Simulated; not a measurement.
## Run report: N, geometry relaxation

System: N (P6₃/mmc, 2 atoms in the cell).
Method: DFT PBE, scalar-relativistic, plane waves, PAW, no spin polarisation.

The structure derives from a Materials Project entry. It belongs to a series of runs on one base structure; here: input drawn at random. Figures and captions count atoms from 1; the log counts them from 0 in places.

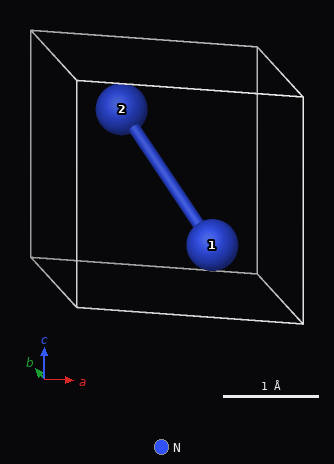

Figure 1. The structure as given in the input (ball-and-stick view of the cell of the calculation, seen slightly off an axis; atoms are numbered from 1 in the order of the input). Near neighbours in the crystal (not all of them lie inside the picture): N has 6 N at 1.90 Å.

**Input**
```yaml
crystal:
  lattice:
    - [2.5194737886, 0.0, 0.0]
    - [-1.2597368943, 2.1819283051, 0.0]
    - [0.0, 0.0, 2.446002]
  atoms:
    - { symbol: "N", position: [0.6666666667, 0.3333333333, 0.25] }
    - { symbol: "N", position: [0.3333333333, 0.6666666667, 0.75] }
basis:
  ecutwfc: 420
kpoints:
  mp_grid: { grid: [12, 12, 10] }
hamiltonian:
  xc: pbe
scf:
  occupations: { method: gaussian, width: 0.1 }
output:
  forces: true
  stress: true
  eigenvalues: true
relax:
  adjacent_minimum: "off"
  f_tol: 0.05
  max_steps: 30
```

Run on 1 thread of an x86-64 CPU, shared host.

Command:
```bash
dft run input.yaml --threads 1 --pin off --max-ram 1331MiB --backend cpu --events-out ev --progress --plain --runs-dir out
```

**Log**
```
Warning: output.stress: scf.convergence.dr2_threshold = 1e-7 eV (the SCF's general default) is looser than the 2e-10 eV advised for a printed stress (1e-10 eV for each atom of the cell: 2). What an SCF threshold leaves in a stress goes as its square root, and in the free energy as the threshold itself, and one threshold admits the most on a small cell: of the crystals measured, under no hybrid functional and no lock of the moments, on runs that ended without the residual-converged pass, on stresses that held no estimate of that error, the worst erred by over 100 MPa in a component at 1e-7 eV an atom and by under 5 at 1e-10. Every solve of this run answers to scf.convergence.dr2_threshold, and the tensor of one is reported: a single SCF on the reported geometry and on this run's grids (its basis.xc_grid and basis.ecutrho_ratio typed), with scf.convergence.dr2_threshold at 2e-10 eV or tighter, prints it and tightens no other solve. Else set scf.convergence.dr2_threshold to 2e-10 eV or tighter. The threshold is an SCF's pass mark: one that does not reach it within its budget of iterations ends unconverged, or closes short of it on a stop that the run arms, and scf.convergence.dr2_threshold's page says what that costs each kind of run
The last accepted step is kept in [file] (removed where the run ends without a failure and the disk answers)
Engine: dft, x86_64-unknown-linux-gnu
Pseudopotentials: kind: paw
Pseudopotential: N, paw, valence charge 5, recommended cutoff 420 eV (normal), N.paw
Functional definition: PBE
  parameter kappa = 0.804
  parameter beta = 0.06672455060314922
  exchange = pbe_x(kappa = kappa, mu = beta*pi^2/3)
  correlation = pbe_c(beta = beta)
Crystal: 2 atoms, lattice volume = 13.446 Å³
Basis set: ecut = 420 eV, 255 PW (Γ), exchange–correlation on 36×36×36 points (8 copies of the dense FFT grid, shifted against one another)
Bands: 9, of which v1, the nominal top of the filled ones, is band 5 counted from 1 (4 counted from 0)
Symmetry: 24 space group operations
Space group: P63/mmc (ITA 194), of the structure as read, at distance tolerance 2.4e-5 Å
k-points: 114 of 1440
Non-local potential: N, projectors of the file, l = 0: 2, l = 1: 2, l = 2: 1
PAW form: soft (Blöchl's): semilocal exchange-correlation on the pseudo side does not see the compensation charge
PAW one-centre angular grid: N, 110 points (default); XC on 64 Gauss nodes
Initial density: superposition of atomic densities (neutral atoms: chi_scale 0, normalization atom), corrected by the library's trained network
Initial wavefunctions: pseudopotential atomic-orbital guess
Functional: x = pbe(κ = 0.804, μ = 0.2195149727645171), c = pbe(β = 0.06672455060314922)
SCF iter   1: F=—  HF=-760.636334 eV  |F-HF|=—  |Δ(HF+E_count)|=         —  Δρ=7.34e-3  dr2=1.61e-3  ethr=1.77e-3  ⟨swp⟩=4.7  Hψ=6279  notcnv=0
preconditioner: auto → none  [insulator: Δε(μ)=0.111 eV  Ē_g=15.189 eV  σ=0.100 eV  W_gap=0.55  n_scr=2 (ndim 8)  ℏωp=32.0 eV  f_vac=0.000  D(μ)=0.30/eV (n_scr^D=0)  ε∞_Penn≈5.4]
SCF iter   2: F=—  HF=-760.637014 eV  |F-HF|=—  |Δ(HF+E_count)|=   6.80e-4  Δρ=3.51e-3  dr2=3.47e-4  ethr=1.61e-5  ⟨swp⟩=1.3  Hψ=1993  notcnv=0
SCF iter   3: F=—  HF=-760.637503 eV  |F-HF|=—  |Δ(HF+E_count)|=   4.89e-4  Δρ=2.70e-4  dr2=2.25e-6  ethr=3.47e-6  ⟨swp⟩=2.5  Hψ=1618  notcnv=0
SCF iter   4: F=—  HF=-760.637473 eV  |F-HF|=—  |Δ(HF+E_count)|=   2.93e-5  Δρ=1.94e-5  dr2=1.25e-8  ethr=2.25e-8  ⟨swp⟩=2.3  Hψ=1558  notcnv=0
iter 5 did not close the SCF: its close was put off for the readings that it lacked (scf_convergence_deferred on its scf_iter line)
SCF iter   5: F=-760.637473 eV  HF=-760.637473 eV  |F-HF|=1.35e-10  |Δ(HF+E_count)|=   4.01e-8  Δρ=1.52e-6  dr2=7.84e-11  ethr=1.25e-10  ⟨swp⟩=2.1  Hψ=1583  notcnv=0
SCF iter   6: F=-760.637473 eV  HF=-760.637473 eV  |F-HF|=4.55e-13  |Δ(HF+E_count)|=  1.51e-10  Δρ=8.48e-8  dr2=3.25e-13  ethr=1.00e-12  ⟨swp⟩=1.2  Hψ=3191  notcnv=0
SCF 1 converged in 6 iterations: F = -760.637473 eV  dr2 = 3.25e-13
  greatest PAW one-centre occupation: 0.857 electrons in one spin orbital (limit 2), on the N atom at site 1 (counted from 0), in its partial waves of l = 0
relax step   1: F+E_penalty+E_count = -760.63747326 eV  Δ(F+E_penalty+E_count) = +0.000e0 eV  max|allowed force component| = 1.295e-16 eV/Å  Δτ_max = 0.0000 Å  (6 SCF iters, accepted)
```

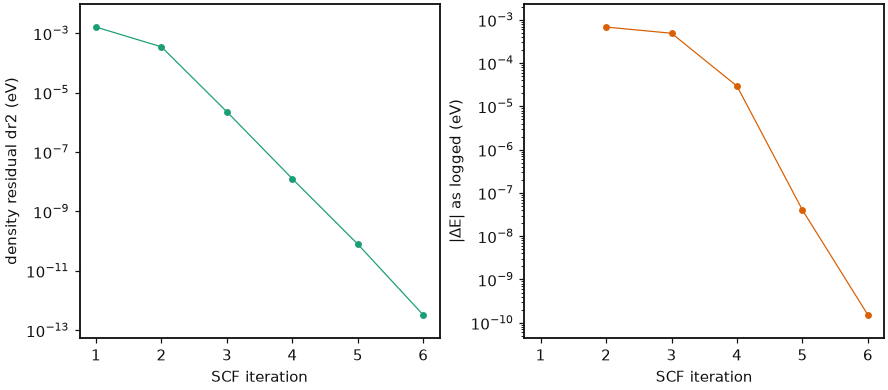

Figure 2. Convergence of the self-consistent field: density residual dr2 and size of the energy change against the SCF iteration. The residual falls at every step.

```
SCF converged after 6 iterations
Free energy (F): -760.637473 eV
Harris-Foulkes:  -760.637473 eV  (|F-HF|=4.55e-13)
Internal energy: -760.635965 eV  (E = F + TS)
E sigma→0 (E₀):  -760.636719 eV
Entropy (-TS):   -0.001508 eV (-0.754 meV/atom)
Fermi energy:    10.218502 eV
--- Per-component energies (eV) ---
  E_band       = 18.054087
  E_kinetic    = 244.978262
  E_local      = -245.888193  (includes V_loc(G=0)·N_el)
  E_nonlocal   = 94.788967
  E_hartree    = 53.304127
  E_xc         = -117.117272
  E_vxc        = -148.792542  (∫ρ·V_xc dr)
  E_paw        = -250.497203  (= ΣΔE_a)
  E_vpaw       = -33.640791  (= ΣTr[D̂ρ^β])
  E_aug_tail   = 0.000134  (compensation charges beyond the density's cutoff)
  E_ewald      = -540.204787
  E_smearing   = -0.001508  (= −TS)
  E_closure    = 0.000000  (closes the sum)
  Σ components = -760.637473   (vs F -760.637473, Δ=0.00e0)
--- Forces (eV/Å), atoms counted from 1 ---
  atom   1  N     -0.00000000    -0.00000000     0.00000000
  atom   2  N      0.00000000     0.00000000     0.00000000
  max |Σ_I F_I| component: 0.00e0 eV/Å
--- Stress (GPa, compression-positive) ---
       14.820492      -0.000000       0.000000
       -0.000000      14.820492       0.000000
        0.000000       0.000000       0.711021
  P = ⅓ Tr σ = 10.1173 GPa (101.173 kbar)
--- Band table (eV; the first three rows and the last of 114) ---
  k-point 0: bands = ["-11.8225", "4.4849", "5.4507", "7.8824", "7.8824", "13.0676", "13.0676", "16.3909", "24.8587"]
  k-point 1: bands = ["-11.6200", "2.5494", "7.0257", "8.0258", "8.0258", "12.9988", "12.9988", "16.1562", "25.6275"]
  k-point 2: bands = ["-11.0149", "0.0335", "8.4437", "8.4437", "8.6090", "12.7668", "12.7668", "15.5019", "27.6952"]
  k-point 113: bands = ["-2.3022", "-2.3022", "1.7493", "1.7493", "6.3926", "6.3926", "16.2502", "16.2502", "30.9089"]
--- Relaxed structure (1 steps of the walk, 1 accepted, 0 SCFs on fresh bases) ---
  F+E_penalty+E_count = -760.63747326 eV   max|allowed force component| = 1.295e-16 eV/Å
  atoms:
    - { symbol: N, position: [0.6666666666666667, 0.33333333333333337, 0.25] }
    - { symbol: N, position: [0.33333333333333337, 0.6666666666666667, 0.75] }
```

**Key numbers**

- outcome: converged
- space group (tolerance 0.01 Å): P6₃/mmc (194)
- electrons treated: 10
- free energy: −760.6375 eV
- Fermi energy: 10.219 eV
- gap on the k-point mesh: none (metallic)
- pressure: 10.12 GPa
- final volume: 13.45 Å³
- largest force (length of the vector): under 0.001 eV/Å
- wall time: 3.4 s
- peak memory: 0.29 GiB

**Notes**

The input already met the tolerances, so nothing moved. The program warns: the SCF threshold is looser than advised for the printed stress.

**Remarks**

The program warns: the SCF threshold is looser than advised for the printed stress.
